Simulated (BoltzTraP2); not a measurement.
# BAs: S against the chemical potential

BAs in the hexagonal space group P6₃mc, with a = 3.329 Å and c = 5.514 Å. Bands from the unnamed code with LDA, interpolated and summed by BoltzTraP2 with a constant relaxation time.

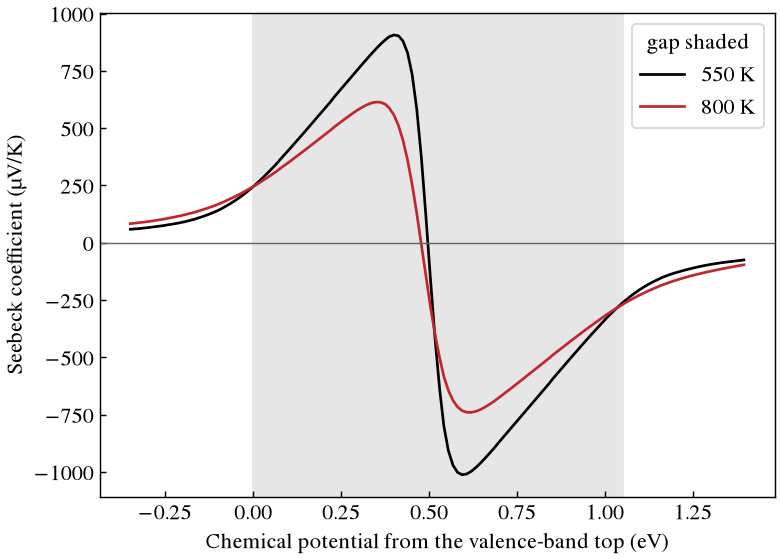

At 550 K S reaches 906 µV/K on the hole side of the gap and −1012 µV/K on the electron side. It passes through zero at 0.50 eV, where the parts of holes and electrons cancel, close to the middle of the gap. The rule of Goldsmid and Sharp, E_g ≈ 2e|S|T at the largest |S|, gives 1.11 eV; the gap of these bands is 1.05 eV. LDA tends to make gaps too small, and the peaks with them. The bands have no spin–orbit coupling, which in a crystal with As shifts and splits the band edges somewhat. This is not the usual form of BAs, which has the space group F4̄3m.

Unless a measurement is named, the values are calculated.

Wall times in the study that this comes from, which may hold more runs than are used here (LDA, BAs, 4 atoms), all on 2 threads of Intel Xeon 6975P-C (Granite Rapids), shared host:

| program | run | k-mesh | cutoff | dense mesh | wall time |
| --- | --- | --- | --- | --- | --- |
| unnamed code | cell relaxation | 9×9×6 | 420 eV | – | 7.8 s |
| unnamed code | SCF, dense-mesh levels and bands, from a saved state | 9×9×6 | 420 eV | 21×21×10 | 10 s |
| BoltzTraP2 | BoltzTraP2 interpolation and integration | – | – | 21×21×10 | 8.8 s |
